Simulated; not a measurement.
# ZrO2 (Pca2_1): V_O (site 1), q = −1

One charge state (−1) of a vacancy in ZrO2 (Pca2_1), run in a cell of 96 host atoms with 1 O taken out.

Program: an electronic-structure code. Level of theory: plane-wave PAW DFT, PBEsol; relaxation and single points of a defect supercell at fixed charge in a uniform background. Results are calculated unless marked as measured.

### 1. Starting point

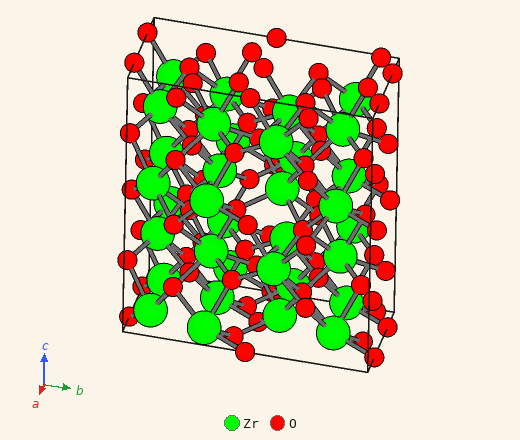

The starting structure, seen slightly off an axis (zirconium green, oxygen red). Bonds to atoms that aren't drawn are left out. Some periodic images of atoms are drawn too.

The cell holds 95 atoms: 32 Zr and 63 O. Cell: a = 10.514 Å, b = 11.386 Å, c = 10.141 Å, α = 90.0°, β = 90.0°, γ = 62.5°. It derives from ZrO2 (space group Pca2_1). Nearest the centre at fractional (0.549, 0.535, 0.554): Zr79 at 2.03 Å, Zr77 at 2.15 Å, Zr4 at 2.15 Å, O91 at 2.53 Å, O42 at 2.72 Å, O90 at 2.72 Å, O48 at 2.81 Å, O61 at 2.82 Å. The cell carries charge −1.

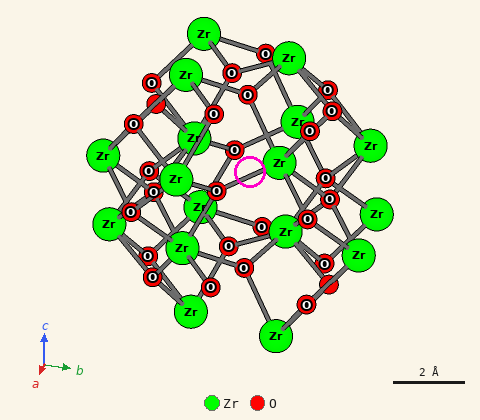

The atoms within 5 Å of the centre. A ring marks the centre wherever it is empty.

Known beforehand: the electronic dielectric constant, (5.41, 5.73, 5.43), and the static one, (22.67, 29.02, 27.41), from a response run on this crystal (DFPT, PBEsol) at that run's own cell.

The cell's shortest repeat is 10.1 Å.

The total moment is held at 1 μB.

### 2. Relaxation, PBEsol

Each atom starts 0.05 Å or so off its site in a random direction. Forces are taken at one point at (¼, ¼, ¼). The cell holds 1 electron more than the neutral one, with a uniform background that keeps it neutral on the whole. The electron count is odd, so at least one spin is unpaired; this run locks the moment at 1 μB.

File qm1_M1.relax/input.yaml:

```yaml
crystal:
  lattice:
    - [10.51374464, 0.0, 0.0]
    - [5.25687232, 10.1001496, 0.0]
    - [0.0, 0.0, 10.14110943]
  atoms:
    - { symbol: Zr, position: [0.08243083, 0.86641349, 0.37366261] }
    - { symbol: Zr, position: [0.33243083, 0.36641349, 0.37366261] }
[... 1 atom line left out ...]
    - { symbol: Zr, position: [0.44884432, 0.63358651, 0.37366261] }
[... 4 atom lines left out ...]
    - { symbol: O, position: [0.2504575, 0.73094175, 0.25003859] }
    - { symbol: O, position: [0.5004575, 0.23094175, 0.25003859] }
[... 1 atom line left out ...]
    - { symbol: O, position: [0.45105873, 0.46502243, 0.30429929] }
    - { symbol: O, position: [0.16608115, 0.53497757, 0.30429929] }
[... 2 atom lines left out ...]
    - { symbol: O, position: [0.48139925, 0.76905825, 0.25003859] }
[... 9 atom lines left out ...]
    - { symbol: Zr, position: [0.33243083, 0.36641349, 0.87366261] }
[... 1 atom line left out ...]
    - { symbol: Zr, position: [0.44884432, 0.63358651, 0.87366261] }
    - { symbol: Zr, position: [0.16756917, 0.63358651, 0.62366261] }
[... 1 atom line left out ...]
    - { symbol: Zr, position: [0.05115568, 0.36641349, 0.62366261] }
    - { symbol: Zr, position: [0.30115568, 0.86641349, 0.62366261] }
    - { symbol: O, position: [0.2504575, 0.73094175, 0.75003859] }
    - { symbol: O, position: [0.5004575, 0.23094175, 0.75003859] }
[... 1 atom line left out ...]
    - { symbol: O, position: [0.45105873, 0.46502243, 0.80429929] }
    - { symbol: O, position: [0.16608115, 0.53497757, 0.80429929] }
[... 2 atom lines left out ...]
    - { symbol: O, position: [0.48139925, 0.76905825, 0.75003859] }
[... 1 atom line left out ...]
    - { symbol: O, position: [0.33391885, 0.46502243, 0.55429929] }
[... 4 atom lines left out ...]
    - { symbol: O, position: [0.01860075, 0.23094175, 0.50003859] }
    - { symbol: O, position: [0.26860075, 0.73094175, 0.50003859] }
    - { symbol: Zr, position: [0.58243083, 0.86641349, 0.37366261] }
    - { symbol: Zr, position: [0.83243083, 0.36641349, 0.37366261] }
    - { symbol: Zr, position: [0.69884432, 0.13358651, 0.37366261] }
[... 1 atom line left out ...]
    - { symbol: Zr, position: [0.66756917, 0.63358651, 0.12366261] }
[... 1 atom line left out ...]
    - { symbol: Zr, position: [0.55115568, 0.36641349, 0.12366261] }
[... 1 atom line left out ...]
    - { symbol: O, position: [0.7504575, 0.73094175, 0.25003859] }
[... 2 atom lines left out ...]
    - { symbol: O, position: [0.95105873, 0.46502243, 0.30429929] }
    - { symbol: O, position: [0.66608115, 0.53497757, 0.30429929] }
[... 1 atom line left out ...]
    - { symbol: O, position: [0.73139925, 0.26905825, 0.25003859] }
[... 10 atom lines left out ...]
    - { symbol: Zr, position: [0.83243083, 0.36641349, 0.87366261] }
[... 2 atom lines left out ...]
    - { symbol: Zr, position: [0.66756917, 0.63358651, 0.62366261] }
    - { symbol: Zr, position: [0.91756917, 0.13358651, 0.62366261] }
    - { symbol: Zr, position: [0.55115568, 0.36641349, 0.62366261] }
[... 1 atom line left out ...]
    - { symbol: O, position: [0.7504575, 0.73094175, 0.75003859] }
    - { symbol: O, position: [1.0004575, 0.23094175, 0.75003859] }
[... 1 atom line left out ...]
    - { symbol: O, position: [0.95105873, 0.46502243, 0.80429929] }
    - { symbol: O, position: [0.66608115, 0.53497757, 0.80429929] }
[... 1 atom line left out ...]
    - { symbol: O, position: [0.73139925, 0.26905825, 0.75003859] }
[... 2 atom lines left out ...]
    - { symbol: O, position: [0.83391885, 0.46502243, 0.55429929] }
    - { symbol: O, position: [0.4995425, 0.76905825, 0.50003859] }
    - { symbol: O, position: [0.7495425, 0.26905825, 0.50003859] }
    - { symbol: O, position: [0.79894127, 0.03497757, 0.55429929] }
    - { symbol: O, position: [0.51860075, 0.23094175, 0.50003859] }
    - { symbol: O, position: [0.76860075, 0.73094175, 0.50003859] }
  host:
    repeats: [2, 1, 2]
    atoms:
      - { symbol: Zr, position: [0.16486166, 0.86641349, 0.74732522] }
      - { symbol: Zr, position: [0.66486166, 0.36641349, 0.74732522] }
      # ... 22 more atoms of the perfect host
total_charge: -1
basis:
  ecutwfc: 420
  xc_grid: 2
hamiltonian:
  xc: pbesol
  pseudopotentials: { kind: paw, paw: { folder: soft_1 }, xc_functional: pbe }
kpoints:
  mp_grid: { grid: [1, 1, 1], shift: [0.25, 0.25, 0.25] }
magnetization:
  spin_polarized: true
  initial_magnetization: 1
  spin_locking: { lock_magnetization: hard }
scf:
  occupations: { method: fixed }
  max_iter: 80
output:
  forces: true
  charged_corrections:
    epsilon: [5.41, 5.73, 5.43]
    static_epsilon: [22.67, 29.02, 27.41]
    defect_position: [0.548941, 0.534978, 0.554299]
relax:
  f_tol: 0.02
  max_steps: 80
  random_displacement: { amplitude: 0.05, seed: 9240 }
checkpoint:
  write: "../qm1_M1.relax.run"
  compress: false
  write_wavefunctions: true
  write_every: 100000
```

On the command line:

```bash
dft run input.yaml --threads 8 --pin off --max-ram 15073MiB --backend cpu --events-out ev --progress --plain --runs-dir out
```

Numbers of over 12 decimals in the logs are rounded to 6 here.

The program printed:

```text
[... repeated set-up lines and file paths are left out, and long positions are rounded to six places ...]
Engine: dft, aarch64-unknown-linux-gnu
Pseudopotentials: kind: paw
Pseudopotential: Zr, paw, valence charge 12, recommended cutoff 420 eV (normal), soft_1/Zr.paw
Pseudopotential: O, paw, valence charge 6, recommended cutoff 420 eV (normal), soft_1/O.paw
Functional definition: PBEsol
  exchange = pbesol_x
  correlation = pbesol_c
Crystal: 95 atoms, lattice volume = 1076.888 Å³
Basis set: ecut = 420 eV, 21045 PW (Γ), exchange–correlation on 144×160×144 points (8 copies of the dense FFT grid, shifted against one another)
Bands: 477, of which v1, the nominal top of the filled ones, is band 382 counted from 1 (381 counted from 0)
Symmetry: 1 space group operations
k-points: 1
Non-local potential: Zr, projectors of the file, l = 0: 3, l = 1: 2, l = 2: 2, l = 3: 1
Non-local potential: O, projectors of the file, l = 0: 2, l = 1: 2, l = 2: 1
PAW form: soft (Blöchl's): semilocal exchange-correlation on the pseudo side does not see the compensation charge
PAW frozen core: Zr, regenerated for the run's functional, and the local potential with it (the file was generated under x = pbe(κ = 0.804, μ = 0.219515), c = pbe(β = 0.066725))
PAW frozen core: O, regenerated for the run's functional, and the local potential with it (the file was generated under x = pbe(κ = 0.804, μ = 0.219515), c = pbe(β = 0.066725))
PAW one-centre angular grid: Zr, 590 points (default); XC on 64 Gauss nodes
PAW one-centre angular grid: O, 110 points (default); XC on 64 Gauss nodes
Initial density: superposition of atomic densities (chi_scale 0.1, normalization cell, long waves kept (reshape's long-wave potential 0.27 eV rms))
Starting moments: Σ|m| = 1 μB on 95 of 95 sites
Initial wavefunctions: pseudopotential atomic-orbital guess
Functional: x = pbesol(κ = 0.804, μ = 0.123457), c = pbesol(β = 0.046)
SCF iter   1: F=—  HF=-167605.584705 eV  |F-HF|=—  |Δ(HF+E_count)|=         —  Δρ=2.63e-2 (↑2.63e-2 ↓2.62e-2)  dr2=3.06e1  dr2_m=5.46e-2  M=1.000 μB ∫|m|=1.038 μB  β_m=0.30  ethr=3.10e-3  ⟨swp⟩=4.0  Hψ=2918  notcnv=0  defer=184
preconditioner: auto → Resta (q_TF=auto, 2.576 Å⁻¹)  ε∞=6.2  [insulator: Δε(μ)=0.228 eV  Ē_g=11.227 eV  n_scr=328 (ndim 8)  ℏωp=25.5 eV  f_vac=0.000  ε∞_Penn≈6.2]
spin=Collinear: Resta preconditioning applied to the charge; magnetization (m = ρ↑ − ρ↓) channel mixes plain (no charge-response kernel on spin).
SCF iter   2: F=—  HF=-167604.245823 eV  |F-HF|=—  |Δ(HF+E_count)|=    1.34e0  Δρ=1.96e-2 (↑1.96e-2 ↓1.96e-2)  dr2=1.63e1  dr2_m=2.00e-2  M=1.000 μB ∫|m|=1.029 μB  β_m=0.65  ethr=3.10e-3  ⟨swp⟩=2.0  Hψ=1035  notcnv=0  defer=176
SCF iter   3: F=—  HF=-167602.840740 eV  |F-HF|=—  |Δ(HF+E_count)|=    1.41e0  Δρ=4.60e-3 (↑4.60e-3 ↓4.32e-3)  dr2=1.00e0  dr2_m=1.03e-2  M=1.000 μB ∫|m|=1.075 μB  β_m=0.68  ethr=2.13e-3  ⟨swp⟩=3.0  Hψ=2218  notcnv=0  defer=181
SCF iter   4: F=—  HF=-167602.764600 eV  |F-HF|=—  |Δ(HF+E_count)|=   7.61e-2  Δρ=2.09e-3 (↑2.09e-3 ↓2.02e-3)  dr2=1.62e-1  dr2_m=3.74e-4  M=1.000 μB ∫|m|=1.071 μB  β_m=0.71  ethr=1.31e-4  ⟨swp⟩=2.0  Hψ=1467  notcnv=0  defer=187
SCF iter   5: F=—  HF=-167602.783468 eV  |F-HF|=—  |Δ(HF+E_count)|=   1.89e-2  Δρ=6.65e-4 (↑6.65e-4 ↓6.42e-4)  dr2=1.80e-2  dr2_m=7.60e-5  M=1.000 μB ∫|m|=1.081 μB  β_m=0.80  ethr=2.12e-5  ⟨swp⟩=2.5  Hψ=1172  notcnv=0  defer=187
SCF iter   6: F=—  HF=-167602.790720 eV  |F-HF|=—  |Δ(HF+E_count)|=   7.25e-3  Δρ=3.14e-4 (↑3.14e-4 ↓2.97e-4)  dr2=4.04e-3  dr2_m=2.25e-5  M=1.000 μB ∫|m|=1.085 μB  β_m=0.79  ethr=2.36e-6  ⟨swp⟩=2.5  Hψ=1176  notcnv=0  defer=187
SCF iter   7: F=—  HF=-167602.793471 eV  |F-HF|=—  |Δ(HF+E_count)|=   2.75e-3  Δρ=1.16e-4 (↑1.16e-4 ↓1.14e-4)  dr2=5.00e-4  dr2_m=1.19e-6  M=1.000 μB ∫|m|=1.086 μB  β_m=0.80  ethr=5.29e-7  ⟨swp⟩=2.0  Hψ=1355  notcnv=0  defer=185
SCF iter   8: F=—  HF=-167602.793582 eV  |F-HF|=—  |Δ(HF+E_count)|=   1.10e-4  Δρ=5.49e-5 (↑5.49e-5 ↓5.18e-5)  dr2=1.00e-4  dr2_m=5.63e-7  M=1.000 μB ∫|m|=1.086 μB  β_m=0.75  ethr=6.55e-8  ⟨swp⟩=2.0  Hψ=1289  notcnv=0  defer=186
SCF iter   9: F=-167602.793592 eV  HF=-167602.793590 eV  |F-HF|=2.32e-6  |Δ(HF+E_count)|=   8.24e-6  Δρ=1.09e-5 (↑1.09e-5 ↓1.05e-5)  dr2=4.23e-6  dr2_m=2.37e-8  M=1.000 μB ∫|m|=1.086 μB  ethr=1.31e-9  ⟨swp⟩=2.0  Hψ=2908  notcnv=0
SCF 1 converged in 9 iterations: F = -167602.793592 eV  dr2 = 4.23e-6
  greatest PAW one-centre occupation: 0.996 electrons in one spin orbital (limit 2), on the Zr atom at site 54 (counted from 0), in its partial waves of l = 0
relax step   1: F+E_penalty+E_count = -167602.79359217 eV  Δ(F+E_penalty+E_count) = +0.000e0 eV  max|allowed force component| = 1.895e0 eV/Å  Δτ_max = 0.0000 Å  (9 SCF iters, dr2 threshold 1.00e-5 eV, accepted)
[... the SCF cycles and remarks between the steps are left out from here to the last step ...]
relax step   2: F+E_penalty+E_count = -167604.16068600 eV  Δ(F+E_penalty+E_count) = -1.367e0 eV  max|allowed force component| = 9.354e-1 eV/Å  Δτ_max = 0.1467 Å  (6 SCF iters, dr2 threshold 1.00e-4 eV, accepted)
relax step   3: F+E_penalty+E_count = -167604.29678824 eV  Δ(F+E_penalty+E_count) = -1.361e-1 eV  max|allowed force component| = 1.297e0 eV/Å  Δτ_max = 0.2000 Å  (7 SCF iters, dr2 threshold 5.47e-5 eV, accepted)
relax step   4: F+E_penalty+E_count = -167604.73260805 eV  Δ(F+E_penalty+E_count) = -4.358e-1 eV  max|allowed force component| = 3.989e-1 eV/Å  Δτ_max = 0.2000 Å  (6 SCF iters, dr2 threshold 1.00e-4 eV, accepted)
relax step   5: F+E_penalty+E_count = -167604.81019846 eV  Δ(F+E_penalty+E_count) = -7.759e-2 eV  max|allowed force component| = 1.048e-1 eV/Å  Δτ_max = 0.0436 Å  (6 SCF iters, dr2 threshold 1.51e-5 eV, accepted)
relax step   6: F+E_penalty+E_count = -167604.81582553 eV  Δ(F+E_penalty+E_count) = -5.627e-3 eV  max|allowed force component| = 7.135e-2 eV/Å  Δτ_max = 0.0158 Å  (6 SCF iters, dr2 threshold 7.58e-7 eV, accepted)
relax step   7: F+E_penalty+E_count = -167604.81633307 eV  Δ(F+E_penalty+E_count) = -5.075e-4 eV  max|allowed force component| = 8.845e-2 eV/Å  Δτ_max = 0.0126 Å  (7 SCF iters, accepted)
relax step   8: F+E_penalty+E_count = -167604.81828985 eV  Δ(F+E_penalty+E_count) = -1.957e-3 eV  max|allowed force component| = 2.584e-2 eV/Å  Δτ_max = 0.0076 Å  (5 SCF iters, dr2 threshold 3.63e-6 eV, accepted)
SCF iter   1: F=—  HF=-167604.816499 eV  |F-HF|=—  |Δ(HF+E_count)|=         —  Δρ=1.00e-4 (↑1.00e-4 ↓9.99e-5)  dr2=2.99e-4  dr2_m=1.15e-6  M=1.000 μB ∫|m|=1.073 μB  β_m=0.30  ethr=4.68e-7  ⟨swp⟩=4.0  Hψ=1815  notcnv=0  defer=187
SCF iter   2: F=—  HF=-167604.816451 eV  |F-HF|=—  |Δ(HF+E_count)|=   4.71e-5  Δρ=6.93e-5 (↑6.90e-5 ↓6.93e-5)  dr2=1.25e-4  dr2_m=4.93e-7  M=1.000 μB ∫|m|=1.073 μB  β_m=0.57  ethr=3.92e-8  ⟨swp⟩=2.0  Hψ=1023  notcnv=0  defer=178
SCF iter   3: F=—  HF=-167604.816433 eV  |F-HF|=—  |Δ(HF+E_count)|=   1.83e-5  Δρ=2.01e-5 (↑2.01e-5 ↓1.99e-5)  dr2=1.26e-5  dr2_m=4.37e-8  M=1.000 μB ∫|m|=1.073 μB  β_m=0.57  ethr=1.64e-8  ⟨swp⟩=2.0  Hψ=1309  notcnv=0  defer=177
SCF iter   4: F=—  HF=-167604.818461 eV  |F-HF|=—  |Δ(HF+E_count)|=   2.03e-3  Δρ=4.95e-6 (↑4.92e-6 ↓4.95e-6)  dr2=7.40e-7  dr2_m=2.77e-9  M=1.000 μB ∫|m|=1.073 μB  β_m=0.67  ethr=1.65e-9  ⟨swp⟩=2.0  Hψ=1158  notcnv=0  defer=177
SCF iter   5: F=—  HF=-167604.818461 eV  |F-HF|=—  |Δ(HF+E_count)|=   6.09e-8  Δρ=1.82e-6 (↑1.82e-6 ↓1.76e-6)  dr2=1.23e-7  dr2_m=1.02e-9  M=1.000 μB ∫|m|=1.073 μB  β_m=0.67  ethr=1.31e-11  ⟨swp⟩=4.5  Hψ=2493  notcnv=0
SCF iter   6: F=-167604.818461 eV  HF=-167604.818461 eV  |F-HF|=2.33e-10  |Δ(HF+E_count)|=  2.91e-10  Δρ=5.89e-7 (↑5.89e-7 ↓5.70e-7)  dr2=1.12e-8  dr2_m=1.14e-10  M=1.000 μB ∫|m|=1.073 μB  ethr=1.31e-11  ⟨swp⟩=4.0  Hψ=2435  notcnv=0
SCF 9 converged in 6 iterations: F = -167604.818461 eV  dr2 = 1.12e-8
relax step   9: F+E_penalty+E_count = -167604.81846137 eV  Δ(F+E_penalty+E_count) = -1.715e-4 eV  max|allowed force component| = 1.223e-2 eV/Å  Δτ_max = 0.0044 Å  (6 SCF iters, accepted)
NSCF: frozen V_eff on 1 k-points
the band table was solved once a step of the walk had ended and its energy, with any forces and stress, was formed, with the checks that follow a solve (3850 applications of the Hamiltonian). They found nothing against the state; [...]
SCF converged after 6 iterations
Stability checked in part: among states of this total moment the steps that led to this state did not find it unstable. No probe was made; neither looks for a lower state of another moment (fixed_total_moment; see scf.lower_state_search)
Magnetization: 1.0000 μB (382.0000 up, 381.0000 down)
Absolute magnetization: 1.0808 μB (∫|ρ↑−ρ↓|, with the PAW one-centre terms)
Spin contamination: 0.0031 ħ² per cell (⟨S²⟩ above its minimum at these occupations)
Per-site moments (μB) at R_I (Å): [(0.000890422, 0.839268), (0.00289779, 0.842428), (0.000834746, 0.837592), [... 92 left out ...]
Free energy (F): -167604.818461 eV
Harris-Foulkes:  -167604.818461 eV  (|F-HF|=2.33e-10)
Internal energy: -167604.818461 eV  (E = F + TS)
E sigma→0 (E₀):  -167604.818461 eV
Fermi energy:    14.568469 (↑ 14.568469, ↓ 13.707514) eV
--- Per-component energies (eV) ---
  E_band       = -2474.085491
  E_kinetic    = 20803.193503
  E_local      = -36929.882006  (includes V_loc(G=0)·N_el)
  E_nonlocal   = 5673.908397
  E_hartree    = 12689.249984
  E_xc         = -9439.587143
  E_vxc        = -11642.000950  (∫ρ·V_xc dr)
  E_paw        = -102984.705431  (= ΣΔE_a)
  E_vpaw       = -5757.852785  (= ΣTr[D̂ρ^β])
  E_aug_tail   = 0.048159  (compensation charges beyond the density's cutoff)
  E_ewald      = -57424.570135
  E_core_change = 7.526210  (= ΣΔE_core)
  E_smearing   = -0.000000  (= −TS)
  E_closure    = 0.000000  (closes the sum)
  E_deformation_potential = -21.083175  (in the stress; not in F)
  Σ components = -167604.818461   (vs F -167604.818461, Δ=0.00e0)
--- Forces (eV/Å), atoms counted from 1 ---
  atom   1  Zr     0.00051948     0.00249912    -0.00473159
  atom   2  Zr     0.00021381     0.00220861     0.00109985
  [... 1 atom left out ...]
  atom   4  Zr     0.00222659     0.00517765     0.00117360
  [... 37 atoms left out ...]
  atom  42  O      0.00167661     0.00105130    -0.00072797
  [... 5 atoms left out ...]
  atom  48  O     -0.00058059    -0.00045540     0.00144819
  [... 12 atoms left out ...]
  atom  61  O     -0.00080391    -0.00024417     0.00192171
  [... 15 atoms left out ...]
  atom  77  Zr     0.00342272     0.00141216    -0.00078513
  [... 1 atom left out ...]
  atom  79  Zr     0.01072423     0.01013451     0.00396277
  [... 5 atoms left out ...]
  atom  85  O     -0.00116925    -0.00359485    -0.00311987
  [... 4 atoms left out ...]
  atom  90  O     -0.00147015     0.00205476     0.00081735
  atom  91  O      0.00202925    -0.00252054     0.00255752
  atom  92  O     -0.00566487     0.00313712    -0.00094208
  [... 3 atoms left out ...]
  max |Σ_I F_I| component: 3.43e-5 eV/Å
--- Charged-cell corrections in eV (Makov–Payne, q = -1.000 e, ε = [22.670, 29.020, 27.410]) ---
  F (periodic)     = -167604.818461  (uncorrected; the corrections below are reported, never added to it)
  E_corr1          = +0.076570  (monopole, q²α_M/2ε̄L, of the cell on which ε is isotropic)
  F Makov-Payne    = -167604.741892  (F + E_corr1; no measured alignment; for a localised charge, not one spread in a band: unchecked)
  no potential alignment in this run, which stands beside a crystal: run the host's input off dft write-host-input, and read the two finished runs by dft place-levels (neither reads a slab, a wire or a sheet, whose cell leaves a vacuum)
--- Band table (eV) ---
  k-point 0 ↑: bands = ["-36.3578", "-36.3418", "-36.3301", "-36.3255", [... 469 left out ...] "17.8341", "17.9003", "17.9781", "18.0011"]
  k-point 0 ↓: bands = ["-36.3553", "-36.3388", "-36.3280", "-36.3236", [... 469 left out ...] "17.8536", "17.9202", "17.9912", "18.0182"]
--- Relaxed structure (9 steps of the walk, 9 accepted, 0 SCFs on fresh bases) ---
  F+E_penalty+E_count = -167604.81846137 eV   max|allowed force component| = 1.223e-2 eV/Å
  atoms:
    - { symbol: Zr, position: [0.082430, 0.865997, 0.372915] }
    - { symbol: Zr, position: [0.333587, 0.365715, 0.374098] }
    [... 1 atom left out ...]
    - { symbol: Zr, position: [0.450568, 0.631260, 0.371089] }
    [... 37 atoms left out ...]
    - { symbol: O, position: [0.339072, 0.469965, 0.551401] }
    [... 5 atoms left out ...]
    - { symbol: O, position: [0.267863, 0.730399, 0.497931] }
    [... 12 atoms left out ...]
    - { symbol: O, position: [0.663928, 0.537672, 0.299130] }
    [... 15 atoms left out ...]
    - { symbol: Zr, position: [0.664607, 0.632708, 0.626962] }
    [... 1 atom left out ...]
    - { symbol: Zr, position: [0.551743, 0.373565, 0.624503] }
    [... 5 atoms left out ...]
    - { symbol: O, position: [0.669100, 0.535483, 0.806579] }
    [... 4 atoms left out ...]
    - { symbol: O, position: [0.830652, 0.463473, 0.559694] }
    - { symbol: O, position: [0.501334, 0.761522, 0.498628] }
    - { symbol: O, position: [0.751636, 0.265456, 0.504389] }
    [... 3 atoms left out ...]
```

Wall time 5.5 min (8 threads of Arm Neoverse V1, shared host); peak memory 5.5 GiB; 42 min of CPU time.

[end of part 1 of 2]

[Logs are printed without paths, hosts, clocks, repeated set-up lines and the standing remarks that a program may print on its own settings, such as how far it seeks lower states.]

[Hosts, paths, dates, database ids (printed as entryN), source tags and the programs' standing remarks are cut or masked in the printed files.]

[A defect's name tells the site on which it was built; relaxed atoms can leave that site.]

[For some hosts the program warned that the k-mesh of the response run may be too coarse for force constants and the static dielectric constant; such warnings are not shown here.]
